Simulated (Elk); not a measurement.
**AlP (F-43m): how ε∞ follows the gap**

The empty bands of AlP (F-43m) are shifted up rigidly by Δ, and ε∞ is computed for each shift.

Cell: a, b, c = 3.854, 3.854, 3.854 Å (primitive vectors), 2 atoms.

Method: Elk 11.2.3 (patched build), PBE, independent particles, k-mesh 11×11×11, Lorentzian half width 0.15 eV.

Launch of the response step: `OMP_NUM_THREADS=4 elk`. The series took 21 s in all, its band step included, on 4 threads of Arm Neoverse V2, with other jobs on the host.

| Δ (eV) | ε∞ |
| --- | --- |
| 0.00 | 8.591 |
| 0.25 | 8.230 |
| 0.50 | 7.902 |
| 0.75 | 7.604 |
| 1.00 | 7.331 |
| 1.50 | 6.850 |
| 2.00 | ? |
| 3.00 | 5.772 |

With one effective transition at E₀ and fixed dipole strength, ε∞ − 1 = A/(E₀ + Δ), so 1/(ε∞ − 1) is linear in Δ.

Working, on the rows shown:

| x = Δ (eV) | y = 1/(ε∞ − 1) |
| --- | --- |
| 0 | 0.131735 |
| 0.25 | 0.138313 |
| 0.5 | 0.144886 |
| 0.75 | 0.151423 |
| 1 | 0.157953 |
| 1.5 | 0.17094 |
| 3 | 0.209556 |

Means: x̄ = 1, ȳ = 0.15783. Σ(x − x̄)(y − ȳ) = 0.1588, Σ(x − x̄)² = 6.125. Slope = 0.1588 / 6.125 = 0.02593; intercept = ȳ − slope · x̄ = 0.1319. Turned back into ε∞, the line misses the rows shown by at most 0.0095.

**Question.** What does the fit predict for the withheld row, and how well does it do?

**Answer.** At x = 2 the line gives y = 0.18376, that is 6.442. The run gave 6.439, so the interpolation is off by 0.0029, 0.1 % of the range in the table.

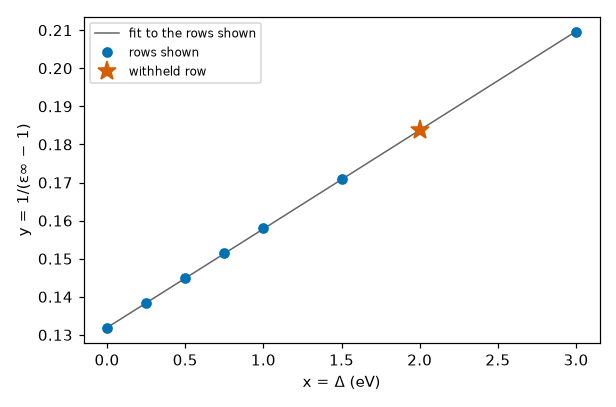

Refitted with all rows, the slope is 0.02594 and the intercept 0.1319. These give E₀ = intercept/slope = 5.1 eV, far above the least direct gap of 3.34 eV: most of the screening comes from transitions well over the edge. Over the first step ε∞ falls by 17 % per eV. The cell comes from an older database entry, whose edges can be off by a per cent or so. Excitons are left out and so are local fields; PBE gaps are as a rule too small. The values come from a sum over the points of one k-mesh and carry its error, which grows as the direct gap shrinks.
